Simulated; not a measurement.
# Spin–orbit coupling in the absorption of MgI₂

MgI₂, trigonal, space group P3̄m1 (No. 164), with a = 4.140 Å and c = 6.880 Å. Both runs use PBE on 9 × 9 × 4 k-points, for independent particles; one adds spin–orbit coupling. The plot shows ε₂ for a field along the optic axis.

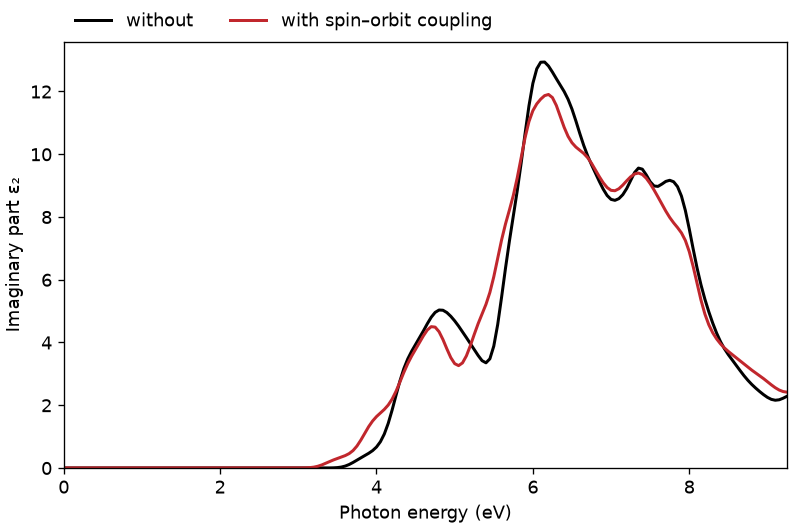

```
                     run  smallest vertical gap (eV)  ε∞, field along the optic axis
                 without                        3.64                            4.93
with spin–orbit coupling                        3.29                            4.96
```

The coupling changes the smallest vertical gap by −0.35 eV. In the range drawn the two curves lie at most 17 % of the tallest peak apart. Small bumps can be left over from the k-mesh. Excitons are missing, so measured absorption is stronger near its onset. Local fields are left out. PBE as a rule gives too small a gap.

Values given without a source come from calculations.

What the underlying runs cost (SCF and optical response, MgI2, 3 atoms, k-mesh 6×6×4, cutoff 420 eV, dense mesh 9×9×4), all on 4 threads of Arm Neoverse V1, shared host:

| level | wall time |
| --- | --- |
| PBE | 39 s |
| PBE, spin-orbit | 7.4 min |
